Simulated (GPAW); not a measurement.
Consider LiMnO2 (C2/m).

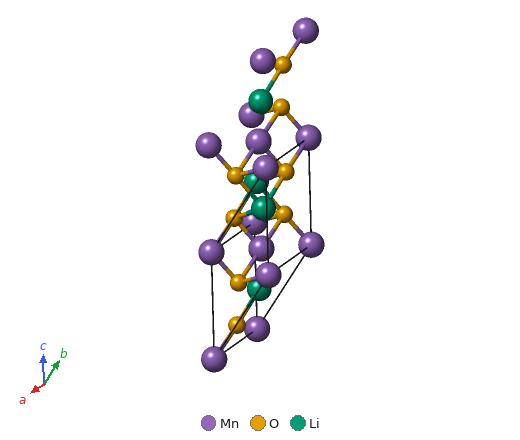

The structure (manganese purple, oxygen orange, lithium teal). Bonds to atoms that aren't drawn are left out. 1×1×2 cells are drawn. Some periodic images of atoms are drawn too.

```xyz
8
Lattice="5.4407 0.0000 0.0000 0.3527 1.4049 4.8063 0.3527 -1.4049 4.8063" Properties=species:S:1:pos:R:3 pbc="T T T"
Mn    0.0000    0.0000    0.0000
Mn    3.0731    0.0000    4.8063
O     5.1153    0.0000    3.6827
O     2.7476    0.0000    8.4890
O     3.3985    0.0000    1.1235
O     1.0308    0.0000    5.9298
Li    1.5365    0.0000    2.4031
Li    4.6096    0.0000    7.2094
```

Absorber: atom 3, with 2 Mn at 1.92 Å, 2 Li at 2.09 Å, 1 Li at 2.26 Å and 1 Mn at 2.33 Å (distorted octahedral, site symmetry m). Method: GPAW, LDA + U (Mn 4 eV), full core hole (charged cell), 32-atom cell with 6.4 Å between holes, 3×3×2 k points, dipole transitions, Gaussian full width 0.9 eV up to 4 eV, rising linearly to 3.5 eV at 25 eV.

Q: Predict the near-edge structure at the O K edge.

Main maxima up to 24 eV above the zero (height): 0.2 eV (0.94), 2.8 eV (1.24), 7.1 eV (2.05) and 9.9 eV (2.23). A K edge sees empty p states; the first features are O p mixed into the empty d states of the Mn neighbours, and the broad ones above probably into the cations' higher empty bands. The total-energy difference plus the lowest empty eigenvalue puts the zero at 525.20 eV. The functional and the charged cell's background leave an error in such absolute values: in the free atom LDA prices this hole 4.1 eV below PBE (computed apart), and PBE is itself good to a few eV.

The O K spectrum (energy from the lowest empty level; intensity scaled to a mean of 1 over the first 20 eV; polarised curves are means over the symmetry-equivalent atoms):

| E (eV) | isotropic | ε ∥ x | ε ∥ y | ε ∥ z |
| --- | --- | --- | --- | --- |
| -2.0 | 0.00 | 0.00 | 0.00 | 0.00 |
| -0.5 | 0.22 | 0.11 | 0.24 | 0.33 |
| 1.0 | 0.42 | 0.34 | 0.50 | 0.42 |
| 2.5 | 1.20 | 1.57 | 1.01 | 1.02 |
| 4.0 | 0.18 | 0.15 | 0.23 | 0.15 |
| 5.5 | 0.65 | 0.87 | 0.49 | 0.58 |
| 7.0 | 2.04 | 2.40 | 1.72 | 2.02 |
| 8.5 | 2.02 | 2.22 | 1.88 | 1.96 |
| 10.0 | 2.22 | 1.49 | 2.96 | 2.22 |
| 11.5 | 1.39 | 1.11 | 1.73 | 1.32 |
| 13.0 | 0.72 | 0.56 | 0.74 | 0.87 |
| 14.5 | 0.58 | 0.43 | 0.44 | 0.87 |
| 16.0 | 0.48 | 0.42 | 0.50 | 0.51 |
| 17.5 | 0.47 | 0.36 | 0.66 | 0.41 |
| 19.0 | 0.45 | 0.31 | 0.62 | 0.41 |
| 20.5 | 0.38 | 0.35 | 0.42 | 0.36 |
| 22.0 | 0.47 | 0.54 | 0.44 | 0.43 |
| 23.5 | 0.62 | 0.78 | 0.50 | 0.58 |
| 25.0 | 0.71 | 0.96 | 0.49 | 0.69 |
| 26.5 | 0.90 | 1.26 | 0.52 | 0.92 |
| 28.0 | 1.23 | 1.53 | 0.83 | 1.32 |
| 29.5 | 1.36 | 1.42 | 1.30 | 1.35 |
| 31.0 | 1.20 | 1.10 | 1.49 | 0.99 |

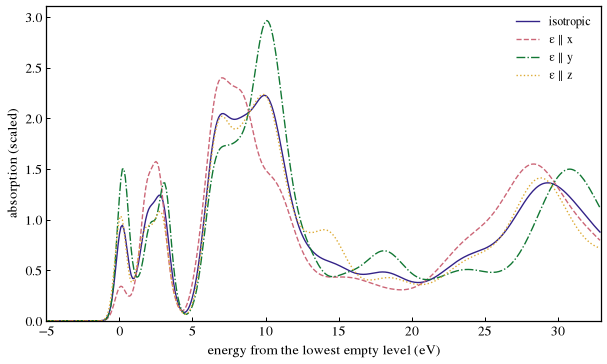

The O K edge.

The hole lies in one spin channel, while the script sums the empty states of both and takes the lower zero; where the two channels are split, this blurs and shifts the curve. The spins start antiferromagnetically in a simple order, which needn't be the measured one; gap and edge can depend on it. The holes are only 6.4 Å apart, so the shape is probably not converged with cell size; no larger cell was run here. The mesh is coarse (0.46 Å⁻¹ between points), so small maxima may be mesh ripples. Lifetime broadening is put in by hand, and intensities beyond about 20 eV depend on it and on the partial waves; weight that the partial waves miss at high energy is lost. The structure is a computed Materials Project entry and may be a hypothetical form.

Wall times of the underlying runs (GPAW, LDA+U, spin-polarised, LiMnO2, cutoff 500 eV), all on 4 MPI ranks of Arm Neoverse N1, shared host:

| run | atoms | k-mesh | spectrum's k-mesh | empty bands | core hole | wall time |
| --- | --- | --- | --- | --- | --- | --- |
| SCF | 8 | 4×8×8 | – | – | – | 3.4 min |
| core-level spectrum | 32 | 2×2×2 | 3×3×2 | 217 | FCH | 28 min |

[Banner, clock and machine lines of the logs are left out without a mark of their own.]

[Logs are printed without paths, hosts, clocks, repeated set-up lines and the standing remarks that a program may print on its own settings, such as how far it seeks lower states.]

[Hosts, paths, dates, database ids (printed as entryN), source tags and the programs' standing remarks are cut or masked in the printed files.]

[Lists of maxima count a maximum above −3 eV only where it reaches 4 % of the highest in the window and stands out from its surroundings by 2 % of it (1.5 % where it reaches 55 %); shoulders and weaker maxima are passed over, and of the rest the first, up to two pre-edge ones and the few strongest are named.]
